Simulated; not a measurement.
**SO+ (quartet): one geometry, many settings at distance O1–S2 = 2.314 Å**

What do other methods and options give for SO+ (quartet) at this geometry, and how long do they take?

The runs use an electronic-structure code, Gaussian basis; the settings change from run to run.

29 further runs of the same task are left out: 5 for a known fault of the program, 18 that didn't finish, 6 set aside as unsound or not needed. Runs told in other sessions of the task aren't counted.

## (1) What is computed

The geometry derives from a PBE0/def2-TZVP stationary point (not a proven minimum). One bond is set to the value named and the two fragments are kept rigid.

2 atoms, charge 1, spin multiplicity 4.

Atoms are counted from 1 here; the program's logs count them from 0.

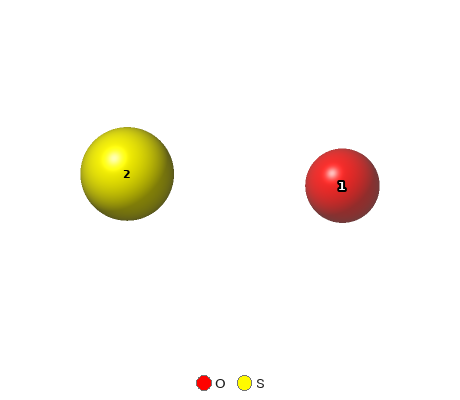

The geometry (oxygen red, sulfur yellow); atoms are numbered from 1 in the order of the file.

## (2) CCSDT on ROHF/6-31G

File in.yaml:

```yaml
crystal:
  periodic: [false, false, false]
  atoms:
    - {symbol: O, position_ang: [0.000000, 0.000000, 0.000000]}
    - {symbol: S, position_ang: [0.000000, 0.000000, 2.314000]}
basis:
  gaussian: {orbitals: 6-31G}
total_charge: 1
magnetization: {spin_polarized: false, initial_magnetization: 3}
correlation: {method: ccsdt, electrons: outside_noble_gas}
```

Command:

```console
$ dft run in.yaml --threads 1 --pin off --events-out ev --progress --plain --max-ram 2393MiB
```

The log of the run (excerpt; [...] marks lines left out):

```text
Functional definition: HF
  name "HF"
  cite "Fock, Z. Phys. 61, 126 (1930) doi:10.1007/BF01340294"
  parent pbe
[...]
381 factors; integrals over basis functions are off by at most 6.7e-8 eV
[...]
mean field -12839.30132546 eV, -471.8356209196 hartree, gradient 1.5e-6 eV, S^2 3.750000; 26 other end points of the search recorded, 0 dependent functions left out
[...]
determinant -12839.30132546 eV, -471.8356209196 hartree, with singles and doubles -12842.25484386 eV, -471.9441607189 hartree
determinant -12838.35085286 eV, -471.8006916959 hartree, with singles and doubles -12840.99490657 eV, -471.8978588775 hartree
determinant -12838.30175537 eV, -471.7988873963 hartree, with singles and doubles -12843.02358541 eV, -471.9724114499 hartree
determinant -12838.24729643 eV, -471.7968860674 hartree, with singles and doubles -12841.08732374 eV, -471.9012551460 hartree
determinant -12838.22162838 eV, -471.7959427836 hartree, with singles and doubles -12840.77851020 eV, -471.8899064574 hartree
determinant -12837.77787045 eV, -471.7796349808 hartree, with singles and doubles -12840.49633091 eV, -471.8795365599 hartree
determinant -12837.77676574 eV, -471.7795943832 hartree, with singles and doubles -12840.62926634 eV, -471.8844218467 hartree
determinant -12837.65742943 eV, -471.7752088547 hartree, with singles and doubles -12840.63228064 eV, -471.8845326205 hartree
determinant -12837.61818939 eV, -471.7737668098 hartree, with singles and doubles -12840.14936205 eV, -471.8667856896 hartree
determinant -12837.58166750 eV, -471.7724246554 hartree, with singles and doubles -12840.21965624 eV, -471.8693689533 hartree
determinant -12837.52669571 eV, -471.7704044794 hartree, with singles and doubles -12840.38490791 eV, -471.8754418403 hartree
determinant -12837.36799931 eV, -471.7645724942 hartree, with singles and doubles -12839.89425285 eV, -471.8574105992 hartree
determinant -12836.90838363 eV, -471.7476819295 hartree, with singles and doubles -12842.59026571 eV, -471.9564872444 hartree
determinant -12836.86284266 eV, -471.7460083295 hartree, with singles and doubles -12839.13913330 eV, -471.8296604677 hartree
determinant -12838.30175537 eV, -471.7988873963 hartree, with singles and doubles -12843.22949888 eV, -471.9799786302 hartree
determinant -12836.90838363 eV, -471.7476819295 hartree, with singles and doubles -12842.73785521 eV, -471.9619110588 hartree
[...]
unrestricted determinant -12840.25826001 eV, -471.8707876158 hartree, S^2 4.5896
6 core orbitals not correlated: weight in the atoms' cores, before any rotation towards them, 1.000 or more for the frozen orbitals, at most 0.000 for the correlated occupied ones
reference -12838.30175537 eV, -471.7988873963 hartree; 7, 4 occupied and 9, 12 virtual orbitals, 381 factors
second order -3.65263411 eV of doubles, -0.02764075 eV of singles
cycle   1  -4.92774327 eV  change    2.4e-7 eV  update   5.5e-2
[...]
cycle  42  -5.24424051 eV  change    2.0e-7 eV  update   2.5e-7
WARN: these amplitudes may be one of several solutions (largest doubles amplitude 0.41, level shift 3.25 eV)
Total energy: -12843.54599588 eV, -471.9916096806 hartree
```

It took 7 s on 1 thread of Arm Neoverse V1, shared host.

From the report: correlation -5.2442 eV; T1 0.062; largest double amplitude 0.41. The report flags that the cluster equations may have other roots.

## (3) MRCISD+Q(3,7)/6-31G

Changes to in.yaml since step 2:

```diff
@@ -9,2 +9,2 @@
 magnetization: {spin_polarized: false, initial_magnetization: 3}
-correlation: {method: ccsdt, electrons: outside_noble_gas}
+correlation: {method: fic_mrcisd_q, electrons: all, active_space: {window: {electrons: 3, orbitals: 7}}}
```

The command is unchanged.

The log of the run:

```text
Functional definition: HF
  name "HF"
  cite "Fock, Z. Phys. 61, 126 (1930) doi:10.1007/BF01340294"
  parent pbe
  exchange = exact_x
  correlation = 0
218 factors; integrals over basis functions are off by at most 2.1e-4 eV
mean field evaluation 1: about -12829.8943 eV, gradient 4.5e1 eV
mean field evaluation 2: about -12829.9655 eV, gradient 4.5e1 eV
mean field evaluation 4: about -12830.4687 eV, gradient 4.2e1 eV
mean field evaluation 8: about -12838.2707 eV, gradient 3.0e0 eV
mean field evaluation 16: about -12838.3016 eV, gradient 1.5e-4 eV
mean field evaluation 32: about -12838.3016 eV, gradient 1.0e-4 eV
mean field evaluation 64: about -12836.8628 eV, gradient 8.2e-4 eV
mean field evaluation 96: about -12836.8628 eV, gradient 2.1e-6 eV
mean field evaluation 128: about -12839.2999 eV, gradient 3.7e-1 eV
mean field evaluation 160: about -12838.9498 eV, gradient 9.1e0 eV
mean field evaluation 192: about -12838.2472 eV, gradient 1.9e-2 eV
mean field evaluation 224: about -12836.0781 eV, gradient 1.6e1 eV
mean field evaluation 256: about -12836.8392 eV, gradient 5.3e-1 eV
mean field evaluation 288: about -12837.7766 eV, gradient 1.8e-2 eV
mean field evaluation 320: about -12837.2421 eV, gradient 5.0e0 eV
mean field -12839.30122259 eV, -471.8356171394 hartree, gradient 1.3e-6 eV, S^2 3.750000; 19 other end points of the search recorded, 0 dependent functions left out
reference -12839.30122259 eV, -471.8356171394 hartree; 13, 10 occupied and 9, 12 virtual orbitals, 218 factors
state -12839.40246307 eV, -471.8393376583 hartree
contracted CI cycle   1: correlation 0.00000000 eV, 0.0000000000 hartree, residual 1.49e1 eV
contracted CI cycle   2: correlation -2.40744528 eV, -0.0884719824 hartree, residual 3.43e0 eV
contracted CI cycle   3: correlation -2.68362511 eV, -0.0986214036 hartree, residual 1.82e0 eV
contracted CI cycle   4: correlation -2.76478842 eV, -0.1016041005 hartree, residual 1.17e0 eV
contracted CI cycle   5: correlation -2.80878479 eV, -0.1032209371 hartree, residual 9.65e-1 eV
contracted CI cycle   6: correlation -2.84001322 eV, -0.1043685609 hartree, residual 8.36e-1 eV
contracted CI cycle   7: correlation -2.86595728 eV, -0.1053219875 hartree, residual 7.41e-1 eV
contracted CI cycle   8: correlation -2.88647837 eV, -0.1060761235 hartree, residual 7.22e-1 eV
contracted CI cycle   9: correlation -2.89833539 eV, -0.1065118610 hartree, residual 3.69e-1 eV
contracted CI cycle  10: correlation -2.90107161 eV, -0.1066124152 hartree, residual 2.00e-1 eV
contracted CI cycle  11: correlation -2.90258287 eV, -0.1066679529 hartree, residual 2.09e-1 eV
contracted CI cycle  12: correlation -2.90397154 eV, -0.1067189857 hartree, residual 1.35e-1 eV
contracted CI cycle  13: correlation -2.90431573 eV, -0.1067316345 hartree, residual 6.05e-2 eV
contracted CI cycle  14: correlation -2.90439250 eV, -0.1067344556 hartree, residual 3.10e-2 eV
contracted CI cycle  15: correlation -2.90441234 eV, -0.1067351849 hartree, residual 1.60e-2 eV
contracted CI cycle  16: correlation -2.90441891 eV, -0.1067354264 hartree, residual 1.18e-2 eV
contracted CI cycle  17: correlation -2.90442326 eV, -0.1067355862 hartree, residual 9.55e-3 eV
contracted CI cycle  18: correlation -2.90442545 eV, -0.1067356667 hartree, residual 5.60e-3 eV
contracted CI cycle  19: correlation -2.90442610 eV, -0.1067356905 hartree, residual 2.94e-3 eV
contracted CI cycle  20: correlation -2.90442629 eV, -0.1067356973 hartree, residual 1.65e-3 eV
contracted CI cycle  21: correlation -2.90442634 eV, -0.1067356994 hartree, residual 9.46e-4 eV
contracted CI cycle  22: correlation -2.90442636 eV, -0.1067357002 hartree, residual 6.51e-4 eV
contracted CI cycle  23: correlation -2.90442638 eV, -0.1067357006 hartree, residual 5.27e-4 eV
contracted CI cycle  24: correlation -2.90442638 eV, -0.1067357009 hartree, residual 2.89e-4 eV
state -12839.40246307 eV, -471.8393376583 hartree; corrected -12842.92613724 eV, -471.9688302958 hartree
state -12837.83846753 eV, -471.7818618822 hartree
contracted CI cycle   1: correlation 0.00000000 eV, 0.0000000000 hartree, residual 1.56e1 eV
contracted CI cycle   2: correlation -2.47753630 eV, -0.0910477796 hartree, residual 3.45e0 eV
contracted CI cycle   3: correlation -2.70542811 eV, -0.0994226493 hartree, residual 1.57e0 eV
contracted CI cycle   4: correlation -2.77919701 eV, -0.1021336061 hartree, residual 1.32e0 eV
contracted CI cycle   5: correlation -2.88455080 eV, -0.1060052865 hartree, residual 1.81e0 eV
contracted CI cycle   6: correlation -2.99511402 eV, -0.1100684100 hartree, residual 1.25e0 eV
contracted CI cycle   7: correlation -3.02817398 eV, -0.1112833411 hartree, residual 6.28e-1 eV
contracted CI cycle   8: correlation -3.04999222 eV, -0.1120851468 hartree, residual 7.96e-1 eV
contracted CI cycle   9: correlation -3.07511915 eV, -0.1130085442 hartree, residual 7.07e-1 eV
contracted CI cycle  10: correlation -3.08893082 eV, -0.1135161137 hartree, residual 5.10e-1 eV
contracted CI cycle  11: correlation -3.09954141 eV, -0.1139060458 hartree, residual 4.84e-1 eV
contracted CI cycle  12: correlation -3.10649590 eV, -0.1141616188 hartree, residual 3.84e-1 eV
contracted CI cycle  13: correlation -3.11129337 eV, -0.1143379224 hartree, residual 3.25e-1 eV
contracted CI cycle  14: correlation -3.11380052 eV, -0.1144300586 hartree, residual 2.06e-1 eV
contracted CI cycle  15: correlation -3.11496293 eV, -0.1144727764 hartree, residual 1.49e-1 eV
contracted CI cycle  16: correlation -3.11559159 eV, -0.1144958791 hartree, residual 1.04e-1 eV
contracted CI cycle  17: correlation -3.11584825 eV, -0.1145053113 hartree, residual 6.79e-2 eV
contracted CI cycle  18: correlation -3.11598291 eV, -0.1145102598 hartree, residual 4.82e-2 eV
contracted CI cycle  19: correlation -3.11604597 eV, -0.1145125772 hartree, residual 3.36e-2 eV
contracted CI cycle  20: correlation -3.11607071 eV, -0.1145134863 hartree, residual 2.12e-2 eV
contracted CI cycle  21: correlation -3.11608262 eV, -0.1145139241 hartree, residual 1.59e-2 eV
contracted CI cycle  22: correlation -3.11609168 eV, -0.1145142571 hartree, residual 1.65e-2 eV
contracted CI cycle  23: correlation -3.11610014 eV, -0.1145145681 hartree, residual 1.52e-2 eV
contracted CI cycle  24: correlation -3.11610607 eV, -0.1145147858 hartree, residual 1.07e-2 eV
contracted CI cycle  25: correlation -3.11610895 eV, -0.1145148919 hartree, residual 7.37e-3 eV
contracted CI cycle  26: correlation -3.11610990 eV, -0.1145149266 hartree, residual 3.86e-3 eV
contracted CI cycle  27: correlation -3.11611021 eV, -0.1145149379 hartree, residual 2.16e-3 eV
contracted CI cycle  28: correlation -3.11611032 eV, -0.1145149421 hartree, residual 1.64e-3 eV
contracted CI cycle  29: correlation -3.11611040 eV, -0.1145149451 hartree, residual 1.50e-3 eV
contracted CI cycle  30: correlation -3.11611046 eV, -0.1145149470 hartree, residual 1.00e-3 eV
contracted CI cycle  31: correlation -3.11611048 eV, -0.1145149478 hartree, residual 6.13e-4 eV
contracted CI cycle  32: correlation -3.11611048 eV, -0.1145149481 hartree, residual 4.05e-4 eV
contracted CI cycle  33: correlation -3.11611049 eV, -0.1145149483 hartree, residual 2.75e-4 eV
contracted CI cycle  34: correlation -3.11611049 eV, -0.1145149483 hartree, residual 2.04e-4 eV
contracted CI cycle  35: correlation -3.11611049 eV, -0.1145149484 hartree, residual 1.46e-4 eV
state -12837.83846753 eV, -471.7818618822 hartree; corrected -12843.28892529 eV, -471.9821625104 hartree
state -12837.83846753 eV, -471.7818618822 hartree; corrected -12843.28892529 eV, -471.9821625104 hartree
state -12838.32317656 eV, -471.7996746105 hartree
contracted CI cycle   1: correlation 0.00000000 eV, 0.0000000000 hartree, residual 1.69e1 eV
contracted CI cycle   2: correlation -3.41300917 eV, -0.1254257734 hartree, residual 4.93e0 eV
contracted CI cycle   3: correlation -4.15182741 eV, -0.1525768431 hartree, residual 3.41e0 eV
contracted CI cycle   4: correlation -4.46282338 eV, -0.1640057343 hartree, residual 2.08e0 eV
contracted CI cycle   5: correlation -4.54662423 eV, -0.1670853586 hartree, residual 8.27e-1 eV
contracted CI cycle   6: correlation -4.56369777 eV, -0.1677127997 hartree, residual 5.16e-1 eV
contracted CI cycle   7: correlation -4.57223827 eV, -0.1680266572 hartree, residual 3.82e-1 eV
contracted CI cycle   8: correlation -4.57556111 eV, -0.1681487693 hartree, residual 1.99e-1 eV
contracted CI cycle   9: correlation -4.57620501 eV, -0.1681724322 hartree, residual 8.32e-2 eV
contracted CI cycle  10: correlation -4.57635588 eV, -0.1681779765 hartree, residual 4.92e-2 eV
contracted CI cycle  11: correlation -4.57642141 eV, -0.1681803848 hartree, residual 3.38e-2 eV
contracted CI cycle  12: correlation -4.57645158 eV, -0.1681814936 hartree, residual 2.53e-2 eV
contracted CI cycle  13: correlation -4.57647044 eV, -0.1681821866 hartree, residual 1.92e-2 eV
contracted CI cycle  14: correlation -4.57647716 eV, -0.1681824334 hartree, residual 8.38e-3 eV
contracted CI cycle  15: correlation -4.57647840 eV, -0.1681824792 hartree, residual 3.79e-3 eV
contracted CI cycle  16: correlation -4.57647872 eV, -0.1681824909 hartree, residual 2.12e-3 eV
contracted CI cycle  17: correlation -4.57647882 eV, -0.1681824944 hartree, residual 1.25e-3 eV
state -12838.32317656 eV, -471.7996746105 hartree; corrected -12844.18715154 eV, -472.0151717163 hartree
state -12838.32317656 eV, -471.7996746105 hartree; corrected -12844.18715154 eV, -472.0151717163 hartree
the orbitals are reached from a further start. From the first start the search ends at -12839.40246307 eV, -471.8393376583 hartree
WARN: 2 active orbitals are nearly empty or full. The corrections depend on them more than the energy does, and are more stable in an active space without them
WARN: the results are in doubt because another end's mean lies 1.079 eV lower, and its corrected mean 1.261 eV higher
Total energy: -12844.18715154 eV, -472.0151717163 hartree
In doubt: another end's mean lies 1.079 eV lower, and its corrected mean 1.261 eV higher
```

Wall time 8.5 s (1 thread of Arm Neoverse V1, shared host).

From the report: 8 determinants; active occupations 1.00, 1.00, 1.00, 0.00, 0.00, 0.00, 0.00. Mind the lines of doubt at the end of the log.

## (4) MP2 on ROHF/6-31G

Changes to in.yaml since step 3:

```diff
@@ -9,2 +9,2 @@
 magnetization: {spin_polarized: false, initial_magnetization: 3}
-correlation: {method: fic_mrcisd_q, electrons: all, active_space: {window: {electrons: 3, orbitals: 7}}}
+correlation: {method: mp2, electrons: all}
```

The command is unchanged.

The log of the run (excerpt; [...] marks lines left out):

```text
Functional definition: HF
  name "HF"
  cite "Fock, Z. Phys. 61, 126 (1930) doi:10.1007/BF01340294"
  parent pbe
[...]
218 factors; integrals over basis functions are off by at most 2.1e-4 eV
[...]
mean field -12839.30122259 eV, -471.8356171394 hartree, gradient 1.3e-6 eV, S^2 3.750000; 19 other end points of the search recorded, 0 dependent functions left out
[...]
unrestricted determinant -12839.91646120 eV, -471.8582267411 hartree, S^2 4.5837
reference -12839.30122259 eV, -471.8356171394 hartree; 13, 10 occupied and 9, 12 virtual orbitals, 218 factors
second order -2.29587652 eV of doubles, -0.05186306 eV of singles
Total energy: -12841.64896217 eV, -471.9218949775 hartree
```

It took 0.6 s on 1 thread of Arm Neoverse V1, shared host.

## (5) CISDT/6-31G

Changes to in.yaml since step 4:

```diff
@@ -9,2 +9,4 @@
 magnetization: {spin_polarized: false, initial_magnetization: 3}
-correlation: {method: mp2, electrons: all}
+correlation: {active_space: {ras: {orbitals: [4, 3, 9], electrons: 11, max_holes: 3, max_particles: 3}, fixed_orbitals: true}}
+accuracy: high
+scf: {lower_state_search: full}
```

Launched as before.

The log of the run (excerpt; [...] marks lines left out):

```text
Functional definition: HF
  name "HF"
  cite "Fock, Z. Phys. 61, 126 (1930) doi:10.1007/BF01340294"
  parent pbe
[...]
385 factors; integrals over basis functions are off by at most 3.5e-9 eV
[...]
mean field -12839.30132549 eV, -471.8356209209 hartree, gradient 1.1e-8 eV, S^2 3.750000; 25 other end points of the search recorded, 0 dependent functions left out
reference -12839.30132549 eV, -471.8356209209 hartree; 13, 10 occupied and 9, 12 virtual orbitals, 385 factors
state -12843.24655005 eV, -471.9806052490 hartree
Total energy: -12843.24655005 eV, -471.9806052490 hartree
```

It took 8 s on 1 thread of Arm Neoverse V1, shared host.

From the report: 61,828 determinants.

## (6) CASCI(7,5)/6-31G

File in.yaml:

```yaml
crystal:
  periodic: [false, false, false]
  atoms:
    - {symbol: O, position_ang: [0.000000, 0.000000, 0.000000]}
    - {symbol: S, position_ang: [0.000000, 0.000000, 2.314000]}
basis:
  gaussian: {orbitals: 6-31G, point_charges: [{charge: -1.00, position_ang: [4.330, 0.365, -0.913]}]}
total_charge: 1
magnetization: {spin_polarized: false, initial_magnetization: 3}
correlation: {active_space: {window: {electrons: 7, orbitals: 5}, fixed_orbitals: true}}
```

The command is unchanged.

The log of the run (excerpt; [...] marks lines left out):

```text
Functional definition: HF
  name "HF"
  cite "Fock, Z. Phys. 61, 126 (1930) doi:10.1007/BF01340294"
  parent pbe
[...]
218 factors; integrals over basis functions are off by at most 2.1e-4 eV
[...]
mean field -12842.13063709 eV, -471.9395962044 hartree, gradient 1.9e-6 eV, S^2 3.750000; 28 other end points of the search recorded, 0 dependent functions left out
reference -12842.13063709 eV, -471.9395962044 hartree; 13, 10 occupied and 9, 12 virtual orbitals, 218 factors
state -12842.13064987 eV, -471.9395966741 hartree
Total energy: -12842.13064987 eV, -471.9395966741 hartree
```

Wall time 1 s (1 thread of Arm Neoverse V1, shared host).

From the report: 10 determinants; active occupations 2.00, 2.00, 1.00, 1.00, 1.00.

## (7) NEVPT4(SD)(7,8)/6-31G

File in.yaml:

```yaml
crystal:
  periodic: [false, false, false]
  atoms:
    - {symbol: O, position_ang: [0.000000, 0.000000, 0.000000]}
    - {symbol: S, position_ang: [0.000000, 0.000000, 2.314000]}
basis:
  gaussian: {orbitals: 6-31G, point_charges: [{charge: -1.00, position_ang: [3.989, -0.472, -0.274]}]}
total_charge: 1
magnetization: {spin_polarized: false, initial_magnetization: 3}
correlation: {method: fic_nevpt4_sd, electrons: valence, active_space: {window: {electrons: 7, orbitals: 8}, states: [{multiplicity: 4, weights: [0.5, 1]}]}}
```

The command is unchanged.

The log of the run (excerpt; [...] marks lines left out):

```text
Functional definition: HF
  name "HF"
  cite "Fock, Z. Phys. 61, 126 (1930) doi:10.1007/BF01340294"
  parent pbe
[...]
381 factors; integrals over basis functions are off by at most 6.7e-8 eV
[...]
mean field -12842.50252815 eV, -471.9532629486 hartree, gradient 1.6e-6 eV, S^2 3.750000; 23 other end points of the search recorded, 0 dependent functions left out
reference -12842.50252815 eV, -471.9532629486 hartree; 13, 10 occupied and 9, 12 virtual orbitals, 381 factors
state -12845.13961183 eV, -472.0501739865 hartree
state -12845.05950970 eV, -472.0472302874 hartree
state -12845.13961183 eV, -472.0501739865 hartree; corrected -12846.63621578 eV, -472.1051731673 hartree
state -12845.05950970 eV, -472.0472302874 hartree; corrected -12846.55462695 eV, -472.1021748328 hartree
Total energy: -12846.58182323 eV, -472.1031742776 hartree
```

It took 17 s on 1 thread of Arm Neoverse V1, shared host; peak memory 0.26 GiB.

From the report: 1,568 determinants; active occupations (of the averaged states) 1.65, 1.52, 1.33, 1.01, 1.00, 0.48, 0.01, 0.01.

(Part 1 of 2 ends here.)
